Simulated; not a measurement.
# CuCl: states at the band edges and the Seebeck coefficient

Nantokite (CuCl), cubic, space group F4̄3m (No. 216), a = 5.406 Å. Bands from the unnamed code (r²SCAN and spin–orbit coupling, 16 × 16 × 16 k-points) were interpolated to a fine mesh. The curves assume rigid bands and one relaxation time τ for all carriers. The cell is the measured one.

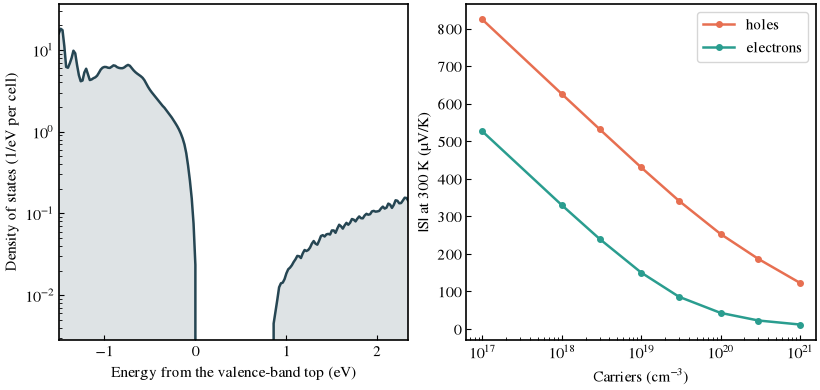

The computed gap is 0.84 eV; gaps from r²SCAN are as a rule too small. Within 0.3 eV of the edges of the gap the cell has 0.25 states below and 0.0054 above, both spins counted. Where an edge holds more states, the same number of carriers leaves the Fermi level further out of the band, so |S| is larger for holes: 253 against 43 µV/K for electrons at 10²⁰ cm⁻³. The gap of these bands, 0.84 eV, lies far below the measured one of about 3.4 eV, so the shape of the band edges is in doubt too.

Measured cost of this study's runs, whether or not they are used above (unnamed code, r2SCAN, spin-orbit, CuCl, 2 atoms, k-mesh 12×12×12, cutoff 500 eV), all on 4 threads of Arm Neoverse V2, shared host:

| run | dense mesh | wall time |
| --- | --- | --- |
| SCF | – | 16 s |
| SCF, dense-mesh levels and bands, from a saved state | 16×16×16 | 33 s |
| SCF and states at listed k-points, from a saved state | – | 24 s |
